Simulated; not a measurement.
# Lu on the Al site in AlN: how the atoms around it move

Lu on the Al site in AlN, a crystal with space group P6₃mc: charge state +1, in a supercell of 72 atoms whose total spin moment was set to 1 μB. The atoms were relaxed with r²SCAN.

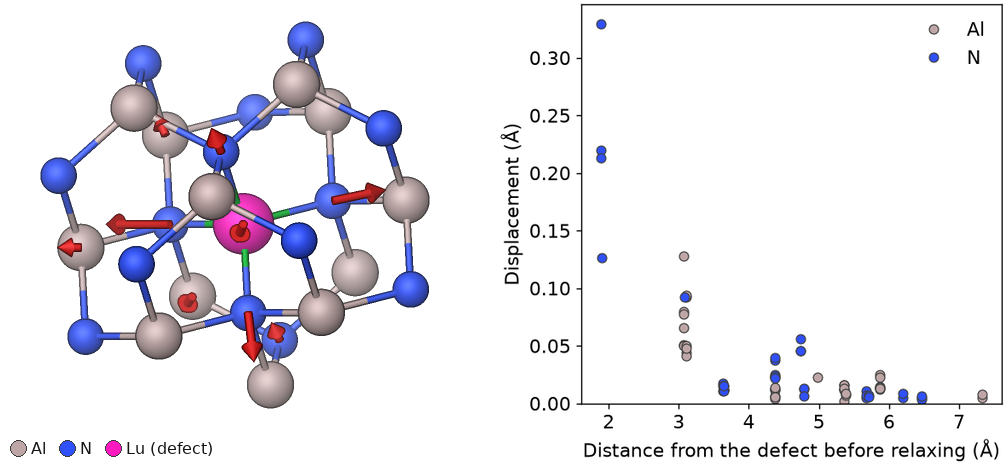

Left: the surroundings of the defect before relaxing, with arrows 5 times as long as the displacements. Right: how far each other atom moves.

The nearest neighbours of the Lu atom are four N. Their distance from it grows from 1.89 to 2.12 Å on average. Lu itself leaves the site's centre by 0.14 Å. The largest displacement of another atom is 0.33 Å; beyond 4.7 Å, half the shortest distance between a defect and its periodic image, no atom moves by more than 0.06 Å.

Run time: 4.7 min on 4 threads of Arm Neoverse V2, shared host (relaxation of atoms, r2SCAN, spin-polarised, LuAl35N36, 72 atoms, charge +1, k-mesh 1×1×1, cutoff 500 eV).
